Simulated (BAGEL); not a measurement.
# H2Se (hydrogen selenide): HF/def2-TZVPPD (density fitting with cc-pvqz-jkfit)

Aim: the vertical ionisation energy of H2Se (hydrogen selenide) at HF/def2-TZVPPD (density fitting with cc-pvqz-jkfit), from 2 runs. 

The results are computed with BAGEL 1.2.2.

9 further runs of the same task are left out: 9 set aside as unsound or not needed.

**What was measured.**

NIST CCCBDB quotes, for the gas: dipole moment 0.63 D.

The runs below are set against these values where they give the same quantity.

## (1) The molecule

The species is H2Se (3 atoms), meant as a singlet with charge 0. SMILES: `[SeH2]`. The shape is that of a PBE0-D4/def2-TZVP optimisation.

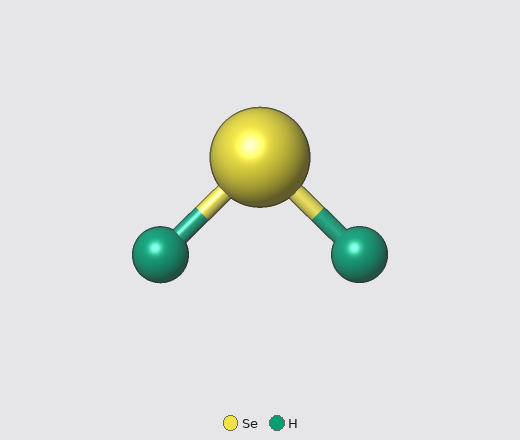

Viewed from a chosen angle; selenium yellow, hydrogen teal.

## (2) A single-point energy at HF/def2-TZVPPD (density fitting with cc-pvqz-jkfit)

The input, input.json:

```json
{ "bagel" : [

{
  "title" : "molecule",
  "basis" : "def2-tzvppd.json",
  "df_basis" : "cc-pvqz-jkfit",
  "angstrom" : "true",
  "geometry" : [
    { "atom" : "Se", "xyz" : [       0.560660,      -0.274700,       0.280190 ] },
    { "atom" : "H", "xyz" : [       0.045430,       1.091880,       0.143880 ] },
    { "atom" : "H", "xyz" : [      -0.606090,      -0.817190,      -0.424060 ] }
  ]
},

{ "title" : "hf" },

{ "title" : "print", "file" : "orbitals.molden", "orbitals" : "true" }

]}
```

The basis set def2-TZVPPD is read from a file made from the Basis Set Exchange's data (not shown).

Run with:

```bash
$ BAGEL_NUM_THREADS=1 BAGEL input.json > input.out
```

Log:

```text
* using 1 threads per process

  ===============================================================
  ===============================================================

  *** Geometry ***

  { "atom" : "Se", "xyz" : [      1.059494,     -0.519108,      0.529482 ] },
  { "atom" : "H", "xyz" : [      0.085850,      2.063354,      0.271894 ] },
  { "atom" : "H", "xyz" : [     -1.145344,     -1.544265,     -0.801357 ] },

  Number of auxiliary basis functions:      320

  Since a DF basis is specified, we compute 2- and 3-index integrals:
    o Being stored without compression. Storage requirement is 0.021 GB

  Number of basis functions:       91
  Number of electrons      :       36

    * METHOD: MOLECULE                             0.13

  *** RHF ***

  === Nuclear Repulsion ===
    24.7844452109

      * DIIS with orbital gradients will be used.

  === RHF iteration (def2-tzvppd.json) ===
      0      -2400.98048585          0.00771728           0.03
      1      -2401.00203282          0.00247526           0.03
      2      -2401.00463132          0.00065158           0.03
      3      -2401.00482448          0.00014570           0.03
      4      -2401.00483470          0.00003673           0.03
      5      -2401.00483539          0.00001167           0.03
      6      -2401.00483544          0.00000259           0.03
      7      -2401.00483544          0.00000090           0.03
      8      -2401.00483544          0.00000019           0.03
      9      -2401.00483544          0.00000004           0.03
     10      -2401.00483544          0.00000001           0.03
     11      -2401.00483544          0.00000000           0.03
    * SCF iteration converged.

    * Permanent dipole moment:
           (    0.256215,    -0.125532,     0.128042) a.u.

    * METHOD: HF                                   0.56

    * METHOD: PRINT                                0.02

  ===============================================================
```

It took 0.85 s on 1 thread of Arm Neoverse V1, shared host.

## (3) The doublet cation, same level

The input, hf.json:

```json
{ "bagel": [

{
  "title": "molecule",
  "basis": "def2-tzvppd.json",
  "df_basis": "cc-pvqz-jkfit",
  "angstrom": true,
  "geometry": [
    { "atom": "Se", "xyz": [       0.560660,      -0.274700,       0.280190 ] },
    { "atom": "H", "xyz": [       0.045430,       1.091880,       0.143880 ] },
    { "atom": "H", "xyz": [      -0.606090,      -0.817190,      -0.424060 ] }
  ]
},

{
  "title": "uhf",
  "charge": 1,
  "nopen": 1
},

{
  "title": "print",
  "file": "orbitals.molden",
  "orbitals": true
}

]}
```

The basis set def2-TZVPPD is read from a file made from the Basis Set Exchange's data (not shown).

Run with:

```bash
$ BAGEL_NUM_THREADS=1 BAGEL hf.json > hf.out
```

Log:

```text
* using 1 threads per process

  ===============================================================
  ===============================================================

  *** Geometry ***

  { "atom" : "Se", "xyz" : [      1.059494,     -0.519108,      0.529482 ] },
  { "atom" : "H", "xyz" : [      0.085850,      2.063354,      0.271894 ] },
  { "atom" : "H", "xyz" : [     -1.145344,     -1.544265,     -0.801357 ] },

  Number of auxiliary basis functions:      320

  Since a DF basis is specified, we compute 2- and 3-index integrals:
    o Being stored without compression. Storage requirement is 0.021 GB

  Number of basis functions:       91
  Number of electrons      :       36

    * METHOD: MOLECULE                             0.13

  *** Open-shell HF ***

  === Nuclear Repulsion ===
    24.7844452109

      * DIIS with orbital gradients will be used.

  === UHF iteration (def2-tzvppd.json) ===
      0      -2400.62757616          0.02172034           0.06
      1      -2400.67735020          0.00696027           0.06
      2      -2400.68230355          0.00300479           0.06
      3      -2400.68321215          0.00102903           0.06
      4      -2400.68344452          0.00013350           0.06
      5      -2400.68346029          0.00002462           0.06
      6      -2400.68346366          0.00000652           0.06
      7      -2400.68346500          0.00000224           0.06
      8      -2400.68346544          0.00000151           0.06
      9      -2400.68346569          0.00000078           0.06
     10      -2400.68346576          0.00000017           0.06
     11      -2400.68346576          0.00000005           0.06
     12      -2400.68346576          0.00000002           0.06
     13      -2400.68346576          0.00000001           0.06
    * SCF iteration converged.

    * S^2 (UHF) is 0.7637

    * Permanent dipole moment:
           (    0.456623,    -0.223724,     0.228195) a.u.

    * METHOD: UHF                                  1.06

    * METHOD: PRINT                                0.02

  ===============================================================
```

It took 1.3 s on 1 thread of Arm Neoverse V1, shared host.

## (4) What came out

At HF/def2-TZVPPD (density fitting with cc-pvqz-jkfit):

| quantity | value |
| --- | --- |
| singlet H2Se: total energy | -2401.00484 Eh |
| singlet H2Se: dipole moment | 0.79 D |
| singlet H2Se: HOMO energy | -9.80 eV |
| singlet H2Se: LUMO energy | 1.74 eV |
| singlet H2Se: HOMO–LUMO gap | 11.53 eV |
| doublet cation: total energy | -2400.68347 Eh |
| doublet cation: ⟨S²⟩ | 0.764 |
| vertical ionisation energy (to the doublet cation) | 8.745 eV |

In words: The vertical ionisation energy comes to 8.74 eV (202 kcal/mol). The negative HOMO energy of the first species, 9.80 eV, lies 1.05 eV above that difference. At HF/def2-TZVPPD: The measured dipole moment is 0.63 D (NIST CCCBDB); the computed value is 0.16 D (26 %) too high.
